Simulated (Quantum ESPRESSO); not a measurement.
# Bands of BaZrO₃ along high-symmetry lines

BaZrO₃ (space group Pm3̄m, No. 221); a = 4.191 Å. The bands below were taken from a PBE calculation by Quantum ESPRESSO (a plane-wave cutoff of 980 eV). Dots are the computed points. Zero is the top of the valence band.

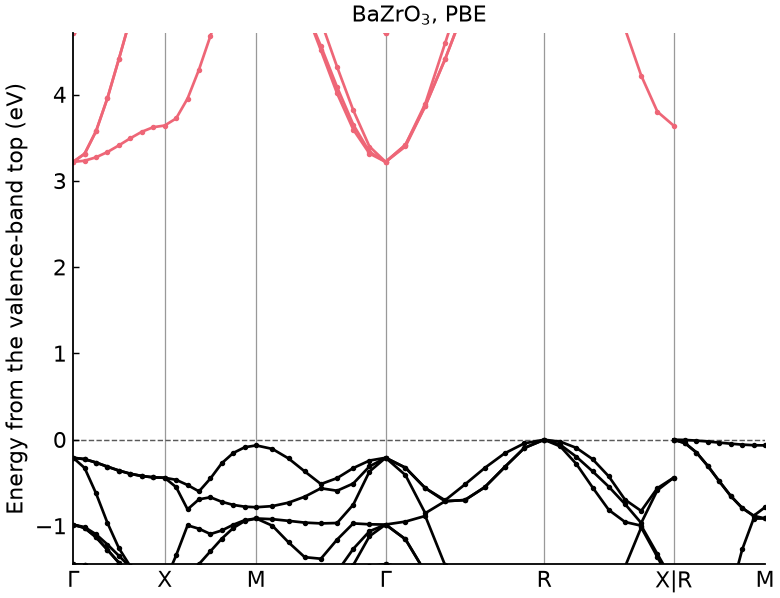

**Where on the path is the highest filled state?** At R.

**Where does the lowest empty state lie?** At Γ.

**Is the gap on this path direct, and how large is it?** Indirect, 3.22 eV; the smallest vertical gap is 3.43 eV.

Gaps from PBE tend to fall short of measured ones, often by a third or more. The run leaves out spin–orbit coupling, which splits some of these bands by up to a few tenths of an eV.

Wall times in the study that this comes from, which may hold more runs than are used here (Quantum ESPRESSO's pw.x, PBE, BaZrO3, 5 atoms, cutoff 72 Ry), all on 4 MPI ranks of Arm Neoverse V2, shared host:

| run | k-mesh | wall time |
| --- | --- | --- |
| SCF | 6×6×6 | 15 s |
| bands at fixed density | – | 7.9 s |

Each time is that of one step. Some steps read the files of earlier runs, which need not all be listed here.

[This study's Quantum ESPRESSO runs used version 7.5.]
